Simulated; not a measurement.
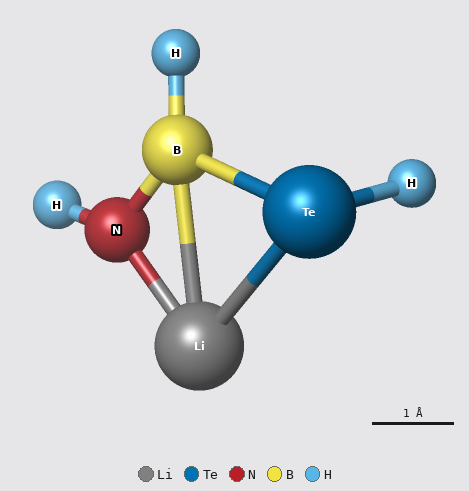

**Figure 1.** The structure (ball-and-stick view, seen at a tilt). Sticks mark near contacts.

## Single-point calculation, with input and output: LiBNH3Te

- system: LiBNH3Te
- method: RKS r2SCAN-D4/def2-TZVPP

The geometry comes from this level: PBE0-D4/def2-TZVP.

**The input**
```yaml
crystal:
  periodic: [false, false, false]
  atoms:
    - {symbol: Li, position_ang: [-0.722217, 0.633844, -1.912211]}
    - {symbol: Te, position_ang: [1.863406, 0.983004, -1.382503]}
    - {symbol: N, position_ang: [-0.744257, -0.535414, -0.525611]}
    - {symbol: B, position_ang: [0.469936, -0.273306, 0.010941]}
    - {symbol: H, position_ang: [-1.350939, -1.114208, 0.041095]}
    - {symbol: H, position_ang: [0.990519, -0.570891, 1.046871]}
    - {symbol: H, position_ang: [1.758878, 2.354068, -0.456017]}
basis:
  gaussian: {orbitals: def2-TZVPP}
hamiltonian: {xc: r2scan, dispersion: d4}
```

Hardware: 2 threads of Arm Neoverse V2, 23 GiB of memory available, shared host.

Run as:
```bash
dft run in.yaml --threads 2 --pin off --events-out ev --progress --plain --max-ram 4352MiB
```

**Output**
```
Functional definition: r2SCAN
  name "r2SCAN"
  cite "Furness, Kaplan, Ning, Perdew & Sun, J. Phys. Chem. Lett. 11, 8208 (2020) doi:10.1021/acs.jpclett.0c02405"
  cite "Furness, Kaplan, Ning, Perdew & Sun, J. Phys. Chem. Lett. 11, 9248 (2020) doi:10.1021/acs.jpclett.0c03077"
  parent r2scan
  parameter k0 = 0.174
  parameter k1 = 0.065
  parameter a1 = 4.9479
  exchange = r2scan_x(k0 = k0, k1 = k1, a1 = a1)
  correlation = r2scan_c
1032 factors; their error is unknown
mean field evaluation 1: about -9704.7074 eV, gradient 7.7e1 eV
mean field evaluation 2: about -9568.6480 eV, gradient 1.7e2 eV
mean field evaluation 4: about -9716.5239 eV, gradient 2.5e1 eV
mean field evaluation 8: about -9717.7798 eV, gradient 3.4e-1 eV
mean field evaluation 16: about -9717.6520 eV, gradient 5.0e-4 eV
mean field -9717.65195806 eV, -357.1171225977 hartree, gradient 9.9e-6 eV, S^2 0.000000; 0 other end points of the search recorded, 0 dependent functions left out
reference -9717.65197526 eV, -357.1171232297 hartree; 21, 21 occupied and 152, 152 virtual orbitals, 1032 factors
Total energy: -9717.68543070 eV, -357.1183526945 hartree
```

**Key numbers**

| quantity | value |
| --- | --- |
| outcome | converged |
| total energy | −9717.6854 eV |
| mean-field energy | −9717.6520 eV |
| dispersion energy | −0.0335 eV |
| SCF solution under orbital rotations | stable |
| wall time | 4.5 s (CPU time 8.5 s) |
| peak memory | 0.2 GiB |
